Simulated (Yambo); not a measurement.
# Excitons in the absorption of TlBr

TlBr, cubic, space group Pm3̄m (No. 221), with a = 3.980 Å. Yambo solved the Bethe–Salpeter equation on PBE bands, whose empty ones were raised by 1.58 eV, with 4 filled and 5 empty bands. The dashed curve leaves the interaction of electron and hole out. All lines were widened by a Gaussian of 0.39 eV.

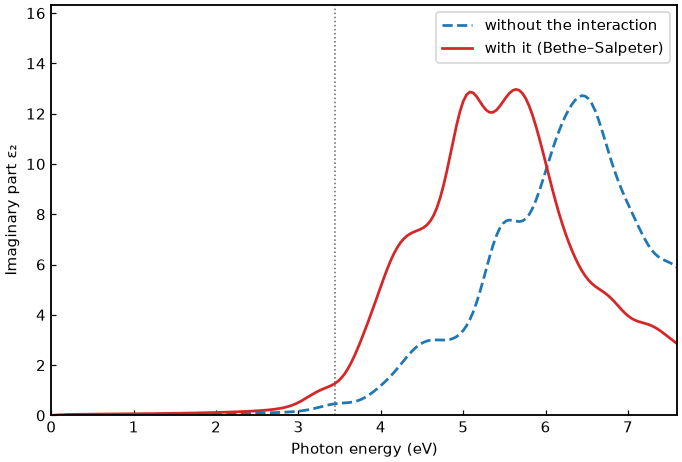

The dotted line marks the smallest vertical gap on the mesh, 3.45 eV. The interaction adds strength to the first part of the spectrum.

On a mesh of 10 × 10 × 10 k-points a binding energy isn't settled, but the trend is clear. All energies rest on the gap that was put in, which can be off by over 1 eV. Only the bands nearest the gap take part, so both curves lack strength, most of all at high energy. Spin–orbit coupling, sizeable for Tl, isn't included.

Values given without a source come from calculations.

The run (Yambo, BSE, from stored screening, PBE, TlBr, 2 atoms, k-mesh 10×10×10, cutoff 76 Ry, 5 empty bands) took 11 min on 4 MPI ranks of Arm Neoverse V1, shared host. The earlier runs whose files it reads are not counted.
